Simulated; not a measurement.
Single-point calculation of YbMn2Sb2

- system: YbMn2Sb2 (5 atoms in the cell)
- method: DFT, PBEsol, plane waves, PAW, spin-polarised

The structure derives from an entry of the Crystallography Open Database. Figures and captions count atoms from 1; the log counts them from 0 in places.

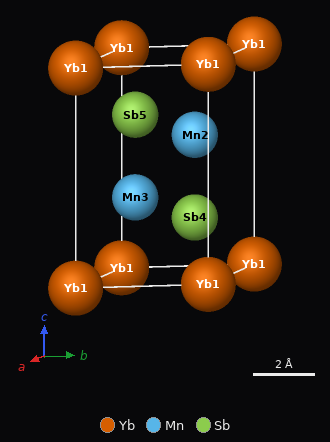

The input geometry (spheres-only view of the cell of the calculation, seen slightly off an axis; atoms are numbered from 1 in the order of the input). An atom can appear more than once, as a periodic image.

## The input
```yaml
crystal:
  lattice:
    - [4.4610236171, 0.0, 0.0]
    - [-2.2305118086, 3.8633597793, 0.0]
    - [0.0, 0.0, 7.3839564531]
  atoms:
    - { symbol: Yb, position: [0.0, 0.0, 0.0] }
    - { symbol: Mn, position: [0.3333333333, 0.6666666667, 0.6240039863], spin: 4.33 }
    - { symbol: Mn, position: [0.6666666667, 0.3333333333, 0.3759960137], spin: 4.33 }
    - { symbol: Sb, position: [0.3333333333, 0.6666666667, 0.2481915772] }
    - { symbol: Sb, position: [0.6666666667, 0.3333333333, 0.7518084228] }
kpoints:
  mp_grid: { grid: [9, 9, 4] }
hamiltonian:
  xc: pbesol
scf:
  occupations: { method: gaussian, width: 0.05 }
output:
  forces: true
  eigenvalues: true
  stress: true
magnetization:
  spin_polarized: true
```

Run on 8 threads of Intel Xeon (Granite Rapids), 32 GiB of memory available, shared host.

Run as:
```bash
dft run input.yaml --threads 8 --pin off --max-ram 14336MiB --backend cpu --events-out ev --progress --plain --runs-dir out
```

## What the program printed
```
Engine: dft, x86_64-unknown-linux-gnu
Pseudopotentials: kind: paw
Pseudopotential: Yb, paw, valence charge 24, recommended cutoff 420 eV (normal), Yb.paw
Pseudopotential: Mn, paw, valence charge 15, recommended cutoff 420 eV (normal), Mn.paw
Pseudopotential: Sb, paw, valence charge 15, recommended cutoff 420 eV (normal), Sb.paw
Functional definition: PBEsol
  exchange = pbesol_x
  correlation = pbesol_c
Crystal: 5 atoms, lattice volume = 127.259 Å³
Basis set: ecut = 420 eV, 2539 PW (Γ), exchange–correlation on 60×60×100 points (8 copies of the dense FFT grid, shifted against one another)
Bands: 56, of which v1, the nominal top of the filled ones, is band 42 counted from 1 (41 counted from 0)
Symmetry: 12 space group operations
Space group: P-3m1 (ITA 164), of the structure as read, at distance tolerance 5.0e-5 Å
Magnetic group: BNS 164.85 (UNI 1315), of the structure as read, at distance tolerance 5.0e-5 Å
k-points: 43 of 324
Non-local potential: Yb, projectors of the file, l = 0: 3, l = 1: 2, l = 2: 2, l = 3: 3
Non-local potential: Mn, projectors of the file, l = 0: 3, l = 1: 2, l = 2: 3, l = 3: 1
Non-local potential: Sb, projectors of the file, l = 0: 2, l = 1: 2, l = 2: 2, l = 3: 2
PAW form: soft (Blöchl's): semilocal exchange-correlation on the pseudo side does not see the compensation charge
PAW frozen core: Yb, regenerated for the run's functional, and the local potential with it (the file was generated under x = pbe(κ = 0.804, μ = 0.2195149727645171), c = pbe(β = 0.06672455060314922))
PAW frozen core: Mn, regenerated for the run's functional, and the local potential with it (the file was generated under x = pbe(κ = 0.804, μ = 0.2195149727645171), c = pbe(β = 0.06672455060314922))
PAW frozen core: Sb, regenerated for the run's functional, and the local potential with it (the file was generated under x = pbe(κ = 0.804, μ = 0.2195149727645171), c = pbe(β = 0.06672455060314922))
PAW one-centre angular grid: Yb, 590 points (default); XC on 64 Gauss nodes
PAW one-centre angular grid: Mn, 590 points (default); XC on 64 Gauss nodes
PAW one-centre angular grid: Sb, 590 points (default); XC on 64 Gauss nodes
Initial density: superposition of atomic densities (chi_scale 0.1, normalization cell)
Starting moments: Σ|m| = 8.66 μB on 2 of 5 sites
Initial wavefunctions: pseudopotential atomic-orbital guess
Functional: x = pbesol(κ = 0.804, μ = 0.12345679012345678), c = pbesol(β = 0.046)
iter 1 solved again at ethr=8.21e-4 eV; its pass at ethr=3.10e-3 eV (dr2=6.90e-1 eV) is discarded
SCF iter   1: F=—  HF=-34229.730701 eV  |F-HF|=—  |Δ(HF+E_count)|=         —  Δρ=1.18e-2 (↑1.17e-2 ↓1.18e-2)  dr2=6.86e-1  dr2_m=2.57e-2  M=8.859 μB ∫|m|=8.943 μB  β_m=0.30  ethr=8.21e-4  ⟨swp⟩=1.8  Hψ=27238  notcnv=0
Mixer restart at iter 1: flushing history
preconditioner: auto → Kerker (q_TF=auto, 2.546 Å⁻¹)  [metal: Δε(μ)=0.010 eV  Ē_g=5.660 eV  σ=0.050 eV  W_gap=0.12  n_scr=34 (ndim 8)  ℏωp=20.8 eV  f_vac=0.009  D(μ)=4.48/eV (n_scr^D=34)]
spin=Collinear: Kerker preconditioning applied to the charge; magnetization (m = ρ↑ − ρ↓) channel mixes plain (no charge-response kernel on spin).
SCF iter   2: F=—  HF=-34229.999895 eV  |F-HF|=—  |Δ(HF+E_count)|=   2.69e-1  Δρ=8.95e-3 (↑8.59e-3 ↓8.95e-3)  dr2=4.57e-1  dr2_m=8.83e-3  M=8.825 μB ∫|m|=8.917 μB  β_m=0.60  ethr=8.17e-4  ⟨swp⟩=2.7  Hψ=7477  notcnv=0
SCF iter   3: F=—  HF=-34230.539453 eV  |F-HF|=—  |Δ(HF+E_count)|=   5.40e-1  Δρ=7.46e-3 (↑6.41e-3 ↓7.46e-3)  dr2=3.06e-1  dr2_m=1.81e-2  M=8.647 μB ∫|m|=8.782 μB  β_m=0.51  ethr=5.44e-4  ⟨swp⟩=4.0  Hψ=11137  notcnv=0  defer=459
SCF iter   4: F=—  HF=-34230.482203 eV  |F-HF|=—  |Δ(HF+E_count)|=   5.73e-2  Δρ=5.96e-3 (↑4.33e-3 ↓5.96e-3)  dr2=1.02e-1  dr2_m=2.12e-2  M=8.578 μB ∫|m|=8.746 μB  β_m=0.75  ethr=3.64e-4  ⟨swp⟩=3.3  Hψ=8967  notcnv=0  defer=459
SCF iter   5: F=—  HF=-34230.491310 eV  |F-HF|=—  |Δ(HF+E_count)|=   9.11e-3  Δρ=4.66e-3 (↑4.66e-3 ↓1.20e-3)  dr2=2.76e-2  dr2_m=7.17e-3  M=8.632 μB ∫|m|=8.803 μB  β_m=0.65  ethr=1.22e-4  ⟨swp⟩=2.9  Hψ=9263  notcnv=0  defer=468
SCF iter   6: F=—  HF=-34230.486605 eV  |F-HF|=—  |Δ(HF+E_count)|=   4.70e-3  Δρ=2.51e-3 (↑1.83e-3 ↓2.51e-3)  dr2=1.50e-2  dr2_m=3.06e-3  M=8.648 μB ∫|m|=8.818 μB  β_m=0.83  ethr=3.28e-5  ⟨swp⟩=2.5  Hψ=9175  notcnv=0  defer=468
SCF iter   7: F=—  HF=-34230.493563 eV  |F-HF|=—  |Δ(HF+E_count)|=   6.96e-3  Δρ=1.10e-3 (↑1.04e-3 ↓1.10e-3)  dr2=6.98e-3  dr2_m=2.12e-4  M=8.681 μB ∫|m|=8.841 μB  β_m=0.91  ethr=1.79e-5  ⟨swp⟩=2.2  Hψ=7699  notcnv=0  defer=468
SCF iter   8: F=—  HF=-34230.497425 eV  |F-HF|=—  |Δ(HF+E_count)|=   3.86e-3  Δρ=8.32e-4 (↑6.40e-4 ↓8.32e-4)  dr2=2.16e-3  dr2_m=3.44e-4  M=8.713 μB ∫|m|=8.867 μB  β_m=0.96  ethr=8.31e-6  ⟨swp⟩=2.0  Hψ=9233  notcnv=0  defer=467
SCF iter   9: F=—  HF=-34230.497415 eV  |F-HF|=—  |Δ(HF+E_count)|=   9.26e-6  Δρ=2.82e-4 (↑1.83e-4 ↓2.82e-4)  dr2=3.34e-4  dr2_m=5.66e-6  M=8.695 μB ∫|m|=8.855 μB  β_m=0.98  ethr=2.58e-6  ⟨swp⟩=2.0  Hψ=8582  notcnv=0  defer=468
SCF iter  10: F=—  HF=-34230.497373 eV  |F-HF|=—  |Δ(HF+E_count)|=   4.25e-5  Δρ=1.37e-4 (↑7.71e-5 ↓1.37e-4)  dr2=6.47e-5  dr2_m=2.17e-6  M=8.695 μB ∫|m|=8.856 μB  β_m=0.99  ethr=3.98e-7  ⟨swp⟩=2.0  Hψ=8231  notcnv=0  defer=468
SCF iter  11: F=—  HF=-34230.497379 eV  |F-HF|=—  |Δ(HF+E_count)|=   6.06e-6  Δρ=8.85e-5 (↑4.09e-5 ↓8.85e-5)  dr2=2.39e-5  dr2_m=9.96e-7  M=8.695 μB ∫|m|=8.856 μB  β_m=0.99  ethr=7.70e-8  ⟨swp⟩=2.4  Hψ=8078  notcnv=0  defer=468
SCF iter  12: F=—  HF=-34230.497387 eV  |F-HF|=—  |Δ(HF+E_count)|=   7.81e-6  Δρ=3.24e-5 (↑2.94e-5 ↓3.24e-5)  dr2=5.05e-6  dr2_m=8.94e-9  M=8.695 μB ∫|m|=8.856 μB  β_m=0.76  ethr=2.85e-8  ⟨swp⟩=2.6  Hψ=8414  notcnv=0  defer=468
SCF iter  13: F=—  HF=-34230.497383 eV  |F-HF|=—  |Δ(HF+E_count)|=   4.21e-6  Δρ=1.80e-5 (↑1.53e-5 ↓1.80e-5)  dr2=1.91e-6  dr2_m=3.45e-8  M=8.695 μB ∫|m|=8.855 μB  β_m=0.77  ethr=6.01e-9  ⟨swp⟩=2.7  Hψ=8480  notcnv=0  defer=468
SCF iter  14: F=—  HF=-34230.497383 eV  |F-HF|=—  |Δ(HF+E_count)|=   6.42e-7  Δρ=8.02e-6 (↑5.25e-6 ↓8.02e-6)  dr2=3.65e-7  dr2_m=5.15e-9  M=8.694 μB ∫|m|=8.855 μB  β_m=0.83  ethr=2.28e-9  ⟨swp⟩=2.1  Hψ=8302  notcnv=0  defer=468
SCF iter  15: F=—  HF=-34230.497383 eV  |F-HF|=—  |Δ(HF+E_count)|=   4.68e-8  Δρ=3.77e-6 (↑2.65e-6 ↓3.77e-6)  dr2=8.68e-8  dr2_m=4.63e-9  M=8.694 μB ∫|m|=8.855 μB  β_m=0.92  ethr=4.34e-10  ⟨swp⟩=2.0  Hψ=7575  notcnv=0  defer=468
SCF iter  16: F=—  HF=-34230.497383 eV  |F-HF|=—  |Δ(HF+E_count)|=   1.19e-8  Δρ=2.35e-6 (↑2.35e-6 ↓1.72e-6)  dr2=2.65e-8  dr2_m=6.41e-10  M=8.694 μB ∫|m|=8.855 μB  β_m=0.76  ethr=1.03e-10  ⟨swp⟩=1.8  Hψ=5955  notcnv=0  defer=468
SCF iter  17: F=—  HF=-34230.497383 eV  |F-HF|=—  |Δ(HF+E_count)|=  6.48e-10  Δρ=1.07e-6 (↑5.86e-7 ↓1.07e-6)  dr2=4.48e-9  dr2_m=1.80e-10  M=8.694 μB ∫|m|=8.855 μB  β_m=0.88  ethr=3.16e-11  ⟨swp⟩=2.0  Hψ=7435  notcnv=0  defer=468
SCF iter  18: F=-34230.497383 eV  HF=-34230.497383 eV  |F-HF|=9.97e-9  |Δ(HF+E_count)|=  9.53e-10  Δρ=1.51e-6 (↑1.29e-6 ↓1.51e-6)  dr2=9.48e-9  dr2_m=5.47e-10  M=8.694 μB ∫|m|=8.855 μB  ethr=5.33e-12  ⟨swp⟩=9.4  Hψ=22922  notcnv=0
SCF 1 converged in 18 iterations: F = -34230.497383 eV  dr2 = 9.48e-9
  greatest PAW one-centre occupation: 1.003 electrons in one spin orbital (limit 2), on the Mn atom at site 2 (counted from 0), in its partial waves of l = 1
```

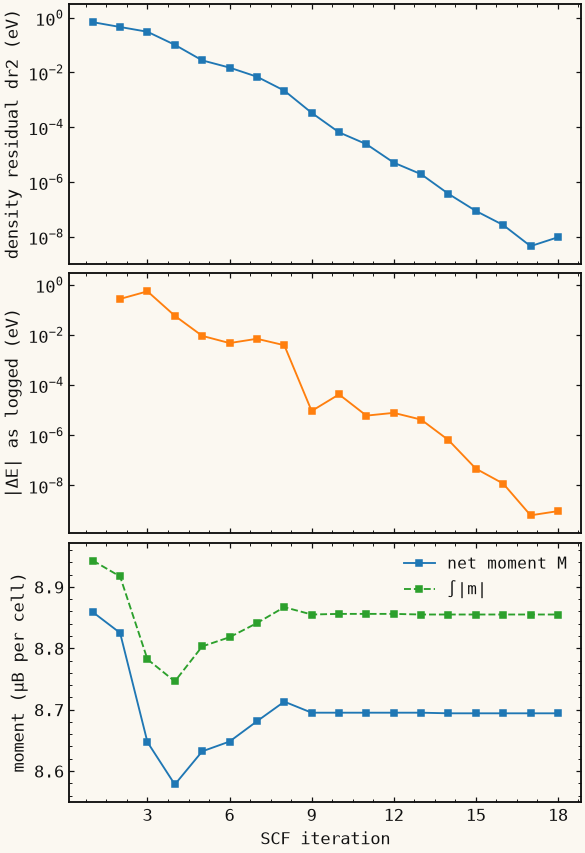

Convergence of the self-consistent field: density residual dr2, size of the energy change and magnetic moment against the SCF iteration. The residual comes down, with one marked jump up, by a factor of about 2, at step 18. The net moment goes from 8.9 to 8.7 μB per cell.

```
WARN: an SCF from antiferromagnetic starting moments (0.00, -4.33, 4.33, 0.00, 0.00 Bohr magnetons, atom by atom) was not made, by what the run has read of turns of its moments that order reads lower: the deck asks for what bars it, or types moments that do (magnetization.spin_polarized, in the input reference, names some of the keys), or the run goes by scf.lower_state_search: light, the default, which as a rule tries one only behind a close that has lost an order of both signs, or on which an open d or half-filled 4f shell of a PAW file has lost a moment that was set nearer to Hund's than to what is left; or, under a Hubbard U, one that names an f shell that the input leaves bare beside given moments, or a larger moment for a shell of low spin that is given one. standard, with a start from the atoms, tries one behind each close (in a relaxation, ahead of its steps or at their end). To set out from that order, type those moments (crystal.atoms[].spin; where shells were raised to Hund's moment, beside crystal.symmetry.detect: false) under scf.lower_state_search: light. The bands of the close that named these starting moments, or of the one ahead of a search that led to it (under cold or Methfessel-Paxton smearing those of the Gaussian ahead of it) read a cost of -850.94 meV for the turn to them, carried on from a small turn (-850.94 by the pairs of d shells alone)
SCF converged after 18 iterations
Magnetization: 8.6944 μB (46.3472 up, 37.6528 down)
Absolute magnetization: 8.8917 μB (∫|ρ↑−ρ↓|, with the PAW one-centre terms)
Spin contamination: 0.2665 ħ² per cell (⟨S²⟩ above its minimum at these occupations)
Per-site moments (μB) at R_I (Å): [(0.05420663761977259, 1.303926215509033), (3.9620433027240836, 1.1314952029712555), (3.9620433027240827, 1.1314952029712553), (-0.011627265274627195, 1.1314952029712553), (-0.011627265274627733, 1.1314952029712555)]
Free energy (F): -34230.497383 eV
Harris-Foulkes:  -34230.497383 eV  (|F-HF|=9.97e-9)
Internal energy: -34230.490264 eV  (E = F + TS)
E sigma→0 (E₀):  -34230.493824 eV
Entropy (-TS):   -0.007119 eV (-1.424 meV/atom)
Fermi energy:    10.757516 eV
--- Per-component energies (eV) ---
  E_band       = -904.368794
  E_kinetic    = 1372.886807
  E_local      = -14070.630277  (includes V_loc(G=0)·N_el)
  E_nonlocal   = 1787.054325
  E_hartree    = 6088.411829
  E_xc         = -658.167903
  E_vxc        = -680.241445  (∫ρ·V_xc dr)
  E_paw        = -18790.342616  (= ΣΔE_a)
  E_vpaw       = -1490.266057  (= ΣTr[D̂ρ^β])
  E_aug_tail   = -0.000020  (compensation charges beyond the density's cutoff)
  E_ewald      = -9961.834618
  E_core_change = 2.132209  (= ΣΔE_core)
  E_smearing   = -0.007119  (= −TS)
  E_closure    = 0.000000  (closes the sum)
  Σ components = -34230.497383   (vs F -34230.497383, Δ=0.00e0)
--- Forces (eV/Å), atoms counted from 1 ---
  atom   1  Yb     0.00000000     0.00000000     0.00000000
  atom   2  Mn     0.00000000    -0.00000000    -0.01873543
  atom   3  Mn     0.00000000     0.00000000     0.01873543
  atom   4  Sb    -0.00000000    -0.00000000     0.08760006
  atom   5  Sb     0.00000000     0.00000000    -0.08760006
  max |Σ_I F_I| component: 4.63e-18 eV/Å
--- Stress (GPa, compression-positive) ---
       -3.007139       0.000000      -0.000000
        0.000000      -3.007139      -0.000000
       -0.000000      -0.000000      -3.113241
  P = ⅓ Tr σ = -3.0425 GPa (-30.425 kbar)
--- Band table (eV; the first three rows and the last of 86) ---
  k-point 0 ↑: bands = ["-70.4672", "-70.4643", "-40.7337", "-39.3607", "-39.3607", "-39.3486", "-39.3486", "-39.3254", "-39.3135", "-17.6323", "-17.6323", "-17.6302", "-17.6302", "-17.6199", "-17.6194", "-17.5991", "-17.5991", "-17.5976", "-17.5976", "-13.1201", "-13.0760", "-13.0760", "0.1541", "1.3460", "5.7127", "7.0654", "7.0654", "7.1542", "7.1542", "7.2446", "7.8210", "7.8210", "8.2492", "8.3372", "8.3372", "10.2605", "10.3292", "10.3292", "10.3632", "10.3632", "10.4109", "10.4192", "10.4192", "10.4496", "11.8241", "12.1403", "12.1403", "12.5346", "12.8905", "13.0753", "13.2999", "13.2999", "14.4216", "14.4216", "15.4485", "15.4485"]
  k-point 1 ↑: bands = ["-70.4672", "-70.4643", "-40.7337", "-39.3607", "-39.3607", "-39.3486", "-39.3486", "-39.3254", "-39.3135", "-17.6327", "-17.6327", "-17.6298", "-17.6298", "-17.6200", "-17.6193", "-17.5990", "-17.5990", "-17.5977", "-17.5977", "-13.1202", "-13.0760", "-13.0760", "0.2892", "1.1179", "5.9720", "7.0136", "7.0136", "7.1910", "7.1910", "7.3010", "7.8568", "7.8568", "8.2383", "8.3225", "8.3225", "10.1790", "10.3005", "10.3005", "10.4086", "10.4169", "10.4169", "10.4496", "10.5033", "10.5033", "10.7923", "11.7761", "11.7761", "12.7420", "13.1146", "13.4008", "13.4008", "14.0411", "14.6822", "14.6822", "15.7318", "15.7318"]
  k-point 2 ↑: bands = ["-70.4672", "-70.4643", "-40.7337", "-39.3607", "-39.3607", "-39.3486", "-39.3486", "-39.3254", "-39.3135", "-17.6329", "-17.6329", "-17.6295", "-17.6295", "-17.6201", "-17.6192", "-17.5989", "-17.5989", "-17.5978", "-17.5978", "-13.1203", "-13.0760", "-13.0760", "0.6120", "0.7095", "6.2416", "6.9782", "6.9782", "7.2126", "7.2126", "7.3877", "7.8921", "7.8921", "8.2269", "8.3070", "8.3070", "9.8647", "10.2936", "10.2936", "10.3926", "10.4170", "10.4170", "10.4496", "10.4584", "10.6791", "10.6791", "11.4235", "11.4235", "12.6727", "13.2233", "13.3992", "13.3992", "15.0622", "15.2020", "15.2020", "15.8013", "15.8013"]
  k-point 42 ↓: bands = ["-66.2834", "-66.2834", "-40.7167", "-35.2422", "-35.2422", "-35.2360", "-35.2207", "-35.2207", "-35.2173", "-17.6328", "-17.6318", "-17.6318", "-17.6295", "-17.6174", "-17.6174", "-17.6011", "-17.6011", "-17.6011", "-17.6008", "-13.0774", "-13.0774", "-13.0736", "1.6625", "1.6625", "6.8663", "6.8663", "7.2495", "7.8095", "8.8776", "8.8776", "10.3777", "10.3847", "10.3847", "10.4175", "10.4264", "10.4264", "10.4496", "10.6194", "10.9640", "10.9640", "11.0047", "11.5619", "11.9035", "11.9035", "12.3493", "12.3493", "12.7032", "14.1104", "14.3143", "14.3143", "15.7166", "15.7166", "16.2754", "16.4733", "16.6224", "16.6224"]
```

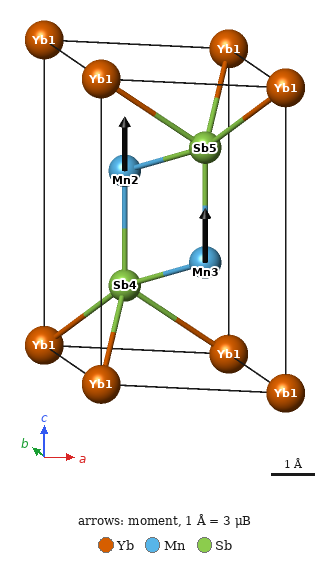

Magnetic moments of the sites as black arrows (ball-and-stick view of the cell of the calculation, seen slightly off an axis; atoms are numbered from 1 in the order of the input); small moments hardly show. The run is collinear, so the axis drawn is arbitrary. Site moments: Mn2, Mn3 (3.96 μB); Yb1 (0.05 μB). They are counted near the atoms and needn't add up to the moment of the cell.

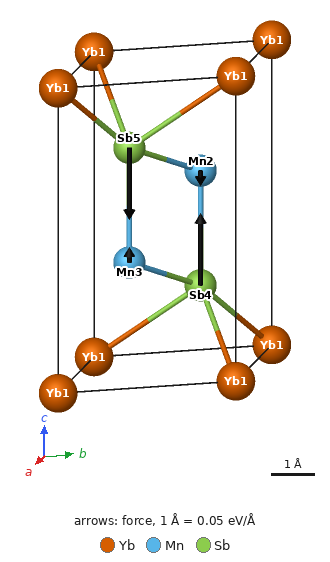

Forces on the atoms as black arrows (ball-and-stick view of the cell of the calculation, seen slightly off an axis; atoms are numbered from 1 in the order of the input). The largest act on Sb4, Sb5 (0.09 eV/Å). The geometry is not a stationary point of this energy.

## Summary

```json
{"quantity": "outcome", "value": "converged"}
{"quantity": "space group (tolerance 0.01 Å)", "value": "P-3m1 (164)"}
{"quantity": "electrons treated", "value": "84"}
{"quantity": "free energy", "value": "−34230.4974 eV"}
{"quantity": "Fermi energy", "value": "10.758 eV"}
{"quantity": "gap on the k-point mesh", "value": "none (metallic)"}
{"quantity": "net moment of the cell", "value": "8.69 μB"}
{"quantity": "integrated absolute moment", "value": "8.89 μB"}
{"quantity": "pressure", "value": "−3.04 GPa"}
{"quantity": "largest force (length of the vector)", "value": "0.088 eV/Å"}
{"quantity": "wall time", "value": "6.4 s (CPU time 43 s)"}
{"quantity": "peak memory", "value": "0.98 GiB"}
```

## Notes

Settings chosen away from the usual ones: hamiltonian.xc set to pbesol (from pbe); basis.ecutwfc removed. The electronic state found may not be the lowest one. The program warns: another magnetic order may lie lower.
